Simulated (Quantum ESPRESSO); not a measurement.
# The C K absorption edge of LuC₂ with and without a core hole

LuC₂, tetragonal, space group I4/mmm (No. 139), with a = 3.566 Å and c = 6.058 Å. The nearest neighbour of the absorbing C atom is C at 1.31 Å. Quantum ESPRESSO's XSpectra gave the spectrum, with LDA and dipole transitions into the empty bands. The lines are broadened by a Lorentzian of 0.4 eV half width that widens to 1.75 eV at 25 eV.

Both curves are for the same site and scaled to the same mean over the first 20 eV, so a change of the whole doesn't show. Each counts energy from its own Fermi level.

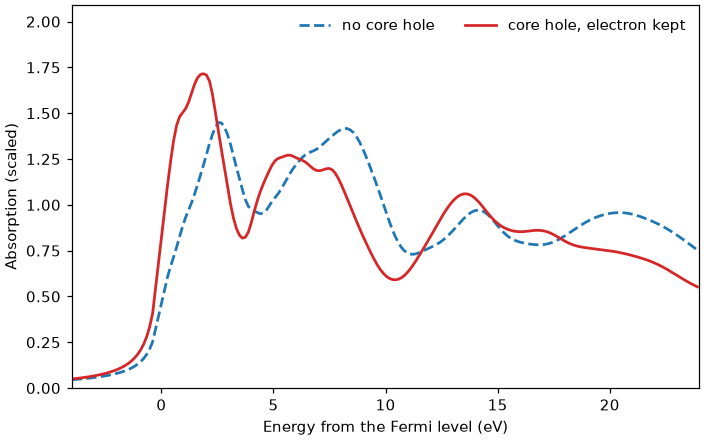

With the hole, the first 6 eV of the scaled curve hold 18 % more weight than without it. Point by point the curves differ by up to 39 % of the greatest height. One expects this: the hole pulls the empty states of its own atom down. A strong maximum moves from 2.6 to 1.9 eV. The cell is small for a core hole: its images are 6.1 Å away. Part of the fall towards the end of the range may be lost weight, since the method's partial waves grow incomplete there. Whether LuC₂ takes this structure at room conditions isn't tested here.

Values given without a source come from calculations.

Wall times of the underlying runs (LDA, LuC2, cutoff 43 Ry), all on 4 MPI ranks of Intel Xeon 6975P-C (Granite Rapids), shared host:

| program | run | atoms | k-mesh | core hole | wall time |
| --- | --- | --- | --- | --- | --- |
| Quantum ESPRESSO's pw.x | SCF | 3 | 10×10×10 | – | 7.6 s |
| Quantum ESPRESSO's xspectra.x | absorption spectrum | 3 | 12×12×12 | – | 99 s |
| Quantum ESPRESSO's pw.x | SCF | 15 | 5×5×5 | XCH | 46 s |
| Quantum ESPRESSO's xspectra.x | absorption spectrum | 15 | 6×6×6 | XCH | 5 min |

Each time is that of one step. Some steps read the files of earlier runs, which need not all be listed here.

[This study's Quantum ESPRESSO runs used version 7.5.]
